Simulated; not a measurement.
## Run report: KCdCO3F, single-point calculation

System: KCdCO3F (P-6m2, 7 atoms in the cell).
Method: DFT PBE, scalar-relativistic, plane waves, PAW, no spin polarisation.

The structure derives from an entry of the Crystallography Open Database. Figures and captions count atoms from 1; the log counts them from 0 in places.

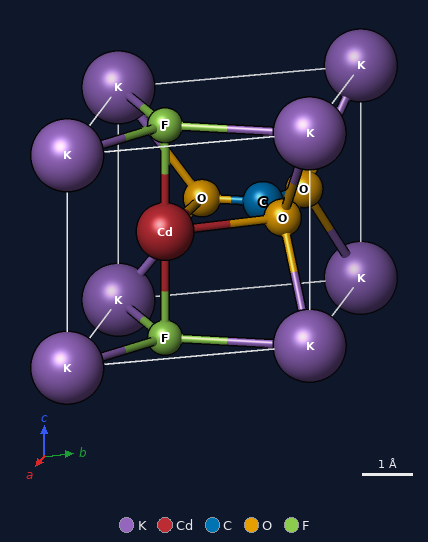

Fig. 1: The structure (ball-and-stick view of the cell of the calculation, seen slightly off an axis).

Input
```yaml
crystal:
  lattice:
    - [5.1324, 0.0, 0.0]
    - [-2.5662, 4.4447887824, 0.0]
    - [0.0, 0.0, 4.4324]
  atoms:
    - { symbol: K, position: [0.0, 0.0, 0.0] }
    - { symbol: Cd, position: [0.6666666667, 0.3333333333, 0.5] }
    - { symbol: C, position: [0.3333333333, 0.6666666667, 0.5] }
    - { symbol: O, position: [0.1925, 0.385, 0.5] }
    - { symbol: O, position: [0.1925, 0.8075, 0.5] }
    - { symbol: O, position: [0.615, 0.8075, 0.5] }
    - { symbol: F, position: [0.6666666667, 0.3333333333, 0.0] }
basis:
  ecutwfc: 420
  fft_grid_basis: typed
kpoints:
  mp_grid: { grid: [6, 6, 6] }
hamiltonian:
  xc: pbe
  pseudopotentials: { kind: paw }
scf:
  occupations: { method: gaussian, width: 0.05 }
  n_extra_bands: 7
output:
  forces: true
  stress: false
  eigenvalues: true
  bader: false
  write_density: false
  volumetric_format: npy
  band_densities:
    - { e_range: [-1.46, -0.85] }
    - { e_range: [0.85, 1.46] }
    - { e_range: [0.83, 6.29] }
    - { e_range: [-1.29, -0.83] }
    - { e_range: [-5.48, -2.3] }
    - { e_range: [-8.93, -6.22] }
  dos:
    e_range: [-30, 8]
    de: 0.02
    method: { smearing: { sigma: 0.03, scheme: gaussian } }
    projected: { site_lists: { C: [C], Cd: [Cd], F: [F], K: [K], O: [O] } }
checkpoint:
  read: start.run
  write: ck
  compress: false
  write_wavefunctions: false
  write_every: 100000
```

Hardware: 2 threads of AMD EPYC (Zen 3), 189 GiB of memory available, shared host.

Run as:
```bash
dft run input.yaml --threads 2 --pin off --max-ram 4096MiB --backend cpu --events-out ev --progress --plain --runs-dir out
```

Log
```
scf.n_extra_bands = 7 over 29 filled bands (N_el = 58.0): the run solves 36 bands
Engine: dft, x86_64-unknown-linux-gnu
Pseudopotentials: kind: paw
Pseudopotential: K, paw, valence charge 9, recommended cutoff 420 eV (normal), K.paw
Pseudopotential: Cd, paw, valence charge 20, recommended cutoff 420 eV (normal), Cd.paw
Pseudopotential: C, paw, valence charge 4, recommended cutoff 420 eV (normal), C.paw
Pseudopotential: O, paw, valence charge 6, recommended cutoff 420 eV (normal), O.paw
Pseudopotential: F, paw, valence charge 7, recommended cutoff 420 eV (normal), F.paw
Functional definition: PBE
  parameter kappa = 0.804
  parameter beta = 0.06672455060314922
  exchange = pbe_x(kappa = kappa, mu = beta*pi^2/3)
  correlation = pbe_c(beta = beta)
Crystal: 7 atoms, lattice volume = 101.114 Å³
Basis set: ecut = 420 eV, 1977 PW (Γ), exchange–correlation on 72×72×60 points (8 copies of the dense FFT grid, shifted against one another)
Bands: 36, of which v1, the nominal top of the filled ones, is band 29 counted from 1 (28 counted from 0)
Symmetry: 12 space group operations
Space group: P-6m2 (ITA 187), of the structure as read, at distance tolerance 4.7e-5 Å
k-points: 28 of 216 (time reversal used)
Non-local potential: K, projectors of the file, l = 0: 3, l = 1: 2, l = 2: 2
Non-local potential: Cd, projectors of the file, l = 0: 3, l = 1: 2, l = 2: 2, l = 3: 1
Non-local potential: C, projectors of the file, l = 0: 2, l = 1: 2, l = 2: 1
Non-local potential: O, projectors of the file, l = 0: 2, l = 1: 2, l = 2: 1
Non-local potential: F, projectors of the file, l = 0: 2, l = 1: 2, l = 2: 1
PAW form: soft (Blöchl's): semilocal exchange-correlation on the pseudo side does not see the compensation charge
PAW one-centre angular grid: K, 110 points (default); XC on 64 Gauss nodes
PAW one-centre angular grid: Cd, 590 points (default); XC on 64 Gauss nodes
PAW one-centre angular grid: C, 110 points (default); XC on 64 Gauss nodes
PAW one-centre angular grid: O, 110 points (default); XC on 64 Gauss nodes
PAW one-centre angular grid: F, 110 points (default); XC on 64 Gauss nodes
Initial density: read from a saved state, or passed on in memory by an earlier SCF of this step, an earlier step, the calling program or the single point that the run made first
Stability of the state it starts from, as read at its close in the unpolarized treatment: not read negative (Ritz values of 1 − χ₀K, real part plus size of imaginary part, from 1.0 to 1.2, by its mixing steps under the symmetry group of the SCF that read it)
Initial wavefunctions: pseudopotential atomic-orbital guess
Functional: x = pbe(κ = 0.804, μ = 0.2195149727645171), c = pbe(β = 0.06672455060314922)
iter 1 solved again at ethr=1.22e-7 eV; its pass at ethr=3.10e-3 eV (dr2=7.08e-5 eV) is discarded
SCF iter   1: F=—  HF=-12555.647620 eV  |F-HF|=—  |Δ(HF+E_count)|=         —  Δρ=4.08e-6  dr2=1.61e-8  ethr=1.22e-7  ⟨swp⟩=3.9  Hψ=7243  notcnv=0
eigensolver tolerance schedule: the retry pair's looser diagonalisation over-reported the residual by 4400.73 of it (diagonalisation noise at 0.21 of the residual, at the tolerance the schedule requests for it); recorded, not acted on — ethr = c·dr2/N_el stays at c = 1.0e-1
preconditioner: auto → Resta (q_TF=auto, 2.487 Å⁻¹)  ε∞=3.6  [insulator: Δε(μ)=1.712 eV  Ē_g=16.341 eV  σ=0.050 eV  W_gap=1.00  n_scr=26 (ndim 8)  ℏωp=26.1 eV  f_vac=0.136  D(μ)=0.00/eV (n_scr^D=0)  ε∞_Penn≈3.6]
SCF iter   2: F=-12555.647620 eV  HF=-12555.647620 eV  |F-HF|=2.28e-9  |Δ(HF+E_count)|=   2.50e-8  Δρ=1.89e-6  dr2=5.57e-9  ethr=2.77e-11  ⟨swp⟩=7.8  Hψ=4757  notcnv=0
SCF 1 converged in 2 iterations: F = -12555.647620 eV  dr2 = 5.57e-9
  greatest PAW one-centre occupation: 1.000 electrons in one spin orbital (limit 2), on the Cd atom at site 1 (counted from 0), in its partial waves of l = 1
NSCF: frozen V_eff on 28 k-points
SCF converged after 2 iterations
Free energy (F): -12555.647620 eV
Harris-Foulkes:  -12555.647620 eV  (|F-HF|=2.28e-9)
Internal energy: -12555.647620 eV  (E = F + TS)
E sigma→0 (E₀):  -12555.647620 eV
Fermi energy:    5.989399 eV
--- Per-component energies (eV) ---
  E_band       = -718.346255
  E_kinetic    = 1588.720211
  E_local      = -6610.059702  (includes V_loc(G=0)·N_el)
  E_nonlocal   = 295.589081
  E_hartree    = 2796.315912
  E_xc         = -660.219658
  E_vxc        = -829.386350  (∫ρ·V_xc dr)
  E_paw        = -5643.865009  (= ΣΔE_a)
  E_vpaw       = -755.847948  (= ΣTr[D̂ρ^β])
  E_aug_tail   = 0.009470  (compensation charges beyond the density's cutoff)
  E_ewald      = -4322.137926
  E_smearing   = -0.000000  (= −TS)
  E_closure    = 0.000000  (closes the sum)
  Σ components = -12555.647620   (vs F -12555.647620, Δ=0.00e0)
--- Forces (eV/Å), atoms counted from 1 ---
  atom   1  K      0.00000000    -0.00000000     0.00000000
  atom   2  Cd     0.00000000     0.00000000     0.00000000
  atom   3  C      0.00000000     0.00000000     0.00000000
  atom   4  O     -0.00000000    -3.12300269     0.00000000
  atom   5  O     -2.70459966     1.56150134     0.00000000
  atom   6  O      2.70459966     1.56150134     0.00000000
  atom   7  F      0.00000000     0.00000000     0.00000000
  max |Σ_I F_I| component: 2.24e-16 eV/Å
--- Band table (eV; the first three rows and the last of 28) ---
  k-point 0: bands = ["-95.5842", "-56.6858", "-56.6858", "-56.6718", "-22.7913", "-17.3038", "-16.8110", "-13.7936", "-13.7936", "-6.3433", "-6.3433", "-6.2706", "-2.9062", "-1.5808", "-1.5808", "-1.5594", "-1.5594", "-1.1129", "-0.8206", "-0.7699", "-0.7699", "0.8991", "1.8090", "1.8090", "3.2221", "3.2221", "3.5716", "3.5716", "5.1280", "6.8450", "11.3349", "11.4492", "13.7843", "13.7843", "14.2816", "15.2773"]
  k-point 1: bands = ["-95.5842", "-56.6858", "-56.6858", "-56.6719", "-22.7895", "-17.3026", "-16.7944", "-13.7917", "-13.7917", "-6.3444", "-6.3444", "-6.3183", "-2.8233", "-1.6025", "-1.6025", "-1.5961", "-1.5853", "-1.5853", "-0.8480", "-0.7812", "-0.7812", "1.2634", "1.9048", "1.9048", "3.1949", "3.1949", "3.5844", "3.5844", "5.1291", "7.2523", "11.2356", "11.5696", "13.8536", "13.8536", "14.5009", "14.7254"]
  k-point 2: bands = ["-95.5842", "-56.6858", "-56.6858", "-56.6720", "-22.7858", "-17.3009", "-16.7602", "-13.7879", "-13.7879", "-6.4080", "-6.3467", "-6.3467", "-2.6915", "-2.2027", "-1.6835", "-1.6835", "-1.5947", "-1.5947", "-0.9706", "-0.8036", "-0.8036", "1.7214", "2.1085", "2.1085", "3.1245", "3.1245", "3.6099", "3.6099", "5.1314", "8.2799", "10.8270", "11.7348", "13.9487", "13.9487", "14.3101", "14.3101"]
  k-point 27: bands = ["-95.5842", "-56.6858", "-56.6858", "-56.6720", "-22.7814", "-17.2470", "-16.7496", "-13.8855", "-13.7994", "-6.3896", "-6.3332", "-6.3317", "-2.6069", "-2.2268", "-1.9367", "-1.8620", "-1.7631", "-1.6098", "-0.6905", "-0.6017", "-0.3448", "0.5418", "2.1448", "2.2812", "3.1275", "3.4432", "3.5848", "3.6593", "4.7315", "10.6899", "11.7314", "11.9586", "12.6067", "13.2946", "14.0317", "14.6573"]
--- Band densities, each state counted as filled ---
  window                                       electrons  max residual (eV)  cut levels
  e_range: [-1.46, -0.85]                       2.000000             2.3e-6           0
  e_range: [0.85, 1.46]                         0.083333             2.5e-4           0
  e_range: [0.83, 6.29]                         6.000000             1.5e-6           0
  e_range: [-1.29, -0.83]                       2.000000             2.3e-6           0
  e_range: [-5.48, -2.3]                       14.000000             2.3e-6           0
  e_range: [-8.93, -6.22]                      18.000000             2.3e-6           0
```

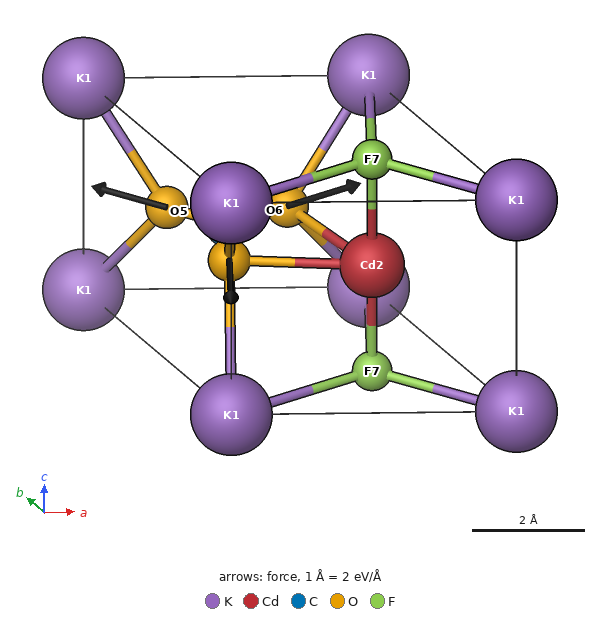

Fig. 2: Forces on the atoms as black arrows (ball-and-stick view of the cell of the calculation, seen at an oblique angle; atoms are numbered from 1 in the order of the input). The largest act on all 3 O atoms (3.12 eV/Å). The geometry is not a stationary point of this energy.

Results in brief

| quantity | value |
| --- | --- |
| outcome | converged |
| space group (tolerance 0.01 Å) | P-6m2 (187) |
| electrons treated | 58 |
| free energy | −12555.6476 eV |
| Fermi energy | 5.989 eV |
| gap on the k-point mesh | 1.71 eV |
| largest force (length of the vector) | 3.123 eV/Å |
| wall time | 19 s (CPU time 33 s) |
| peak memory | 0.43 GiB |
